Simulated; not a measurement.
# Cs₃Bi₂Br₉ seen along its three axes

Cs₃Bi₂Br₉, trigonal, space group P3̄m1 (No. 164), a = 8.037 Å and c = 9.936 Å. This is the relaxed structure, by r²SCAN.

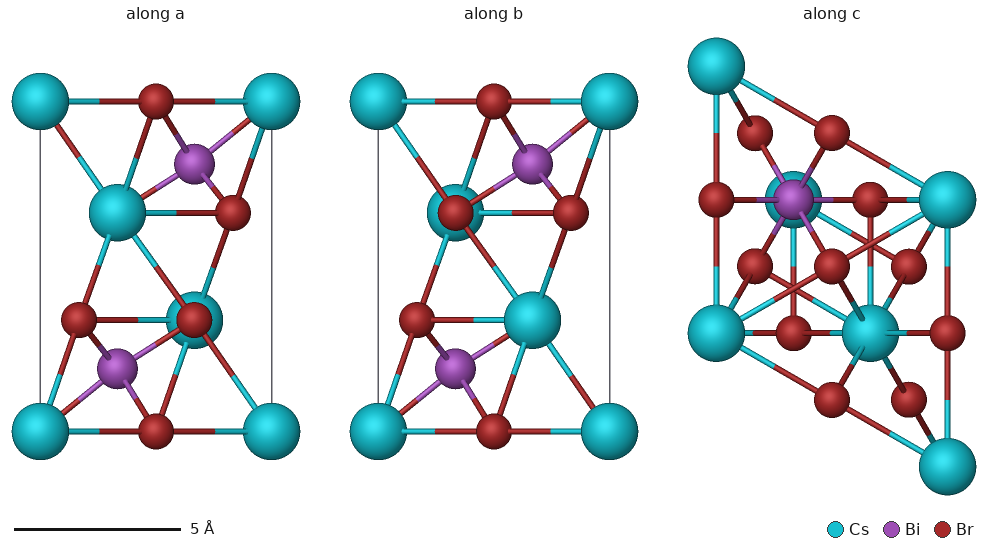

Down c the outline of the cell is a rhombus with angles of 60° and 120°, 8.04 Å on a side. The other two views show the cell's height c = 9.94 Å.

Atoms that lie behind one another merge in such a view: the 28 balls drawn show at 12 places down a, 12 places down b and 17 places down c.

Measured cost: 2.3 min on 8 threads of Arm Neoverse V1, shared host (cell relaxation, r2SCAN, Cs3Bi2Br9, 14 atoms, k-mesh 6×6×4, cutoff 500 eV).
